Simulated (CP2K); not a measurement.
System: LuSe, space group Fm-3m (No. 225).

The given structure:
```
Lu Se
1.0
     3.94283    0.00000    0.00000
     1.97141    3.41459    0.00000
     1.97141    1.13820    3.21931
Lu Se
1 1
Cartesian
  0.0000 0.0000 0.0000
  3.9428 2.2764 1.6097
```

Computed with CP2K 2026.2: DFT in Gaussian orbitals with a plane-wave density, no spin polarisation; energies at scaled volumes of the given cell, shape and fractions fixed, counted from the fit's minimum, third-order Birch-Murnaghan fit. Level: PBE.

- k mesh: 8×8×8
- occupations: Fermi–Dirac
- smearing width: 0.05 eV
- potentials: GTH PBE with UZH DZVP basis
- density cutoff: 6123 eV
- program settings: ngrids 4, basis sets Lu DZVP-MOLOPT-SR-GTH-q25, basis sets Se DZVP-MOLOPT-PBE-GTH-q6, cutoff ry 450 Ry, rel cutoff ry 60 Ry

Predict the energy and pressure against volume. The volume takes the values 20.37, 20.80, 21.24, 21.67, 22.10, 22.54, 22.97 Å³/atom.

A third-order Birch–Murnaghan fit gives V0 = 22.66 Å³/atom, B0 = 81.8 GPa and B′ = 4.4. The energy is 71.43 meV/atom at volume 20.37 Å³/atom and 1.07 meV/atom at 22.97 Å³/atom; the lowest computed point is at volume 22.54 Å³/atom (0.19 meV/atom), in a single well. The pressure falls from 11.00 GPa at volume 20.37 Å³/atom to −1.06 GPa at 22.97 Å³/atom, and changes sign near 22.66 Å³/atom.

| volume (Å³/atom) | energy (meV/atom) | pressure (GPa) |
| --- | --- | --- |
| 20.37 | 71.43 | 11.00 |
| 20.80 | 45.19 | 8.44 |
| 21.24 | 25.55 | 6.12 |
| 21.67 | 11.87 | 4.02 |
| 22.10 | 3.60 | 2.13 |
| 22.54 | 0.19 | 0.44 |
| 22.97 | 1.07 | −1.06 |

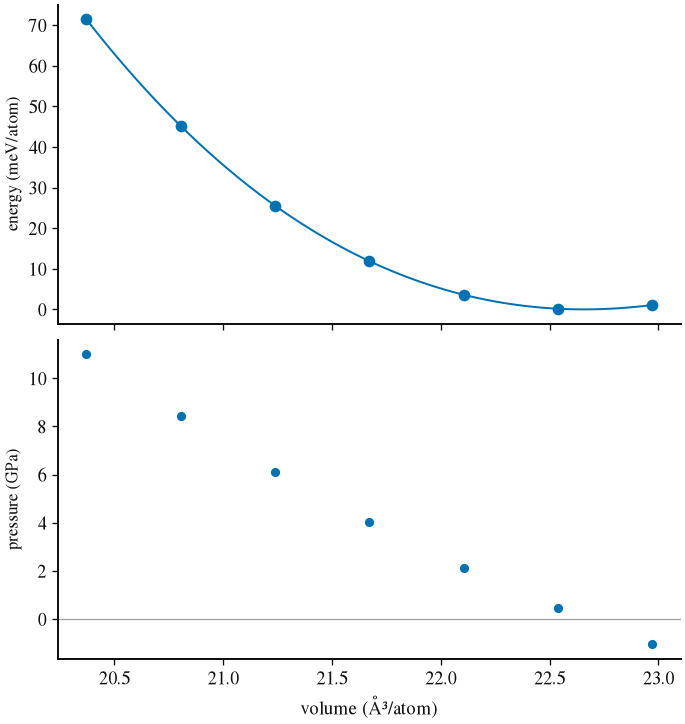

Time and hardware: the PBE equation of state behind this (2 atoms in its input) took 7.5 min (wall time) on 4 threads of Arm Neoverse V1. The host was shared with other jobs.
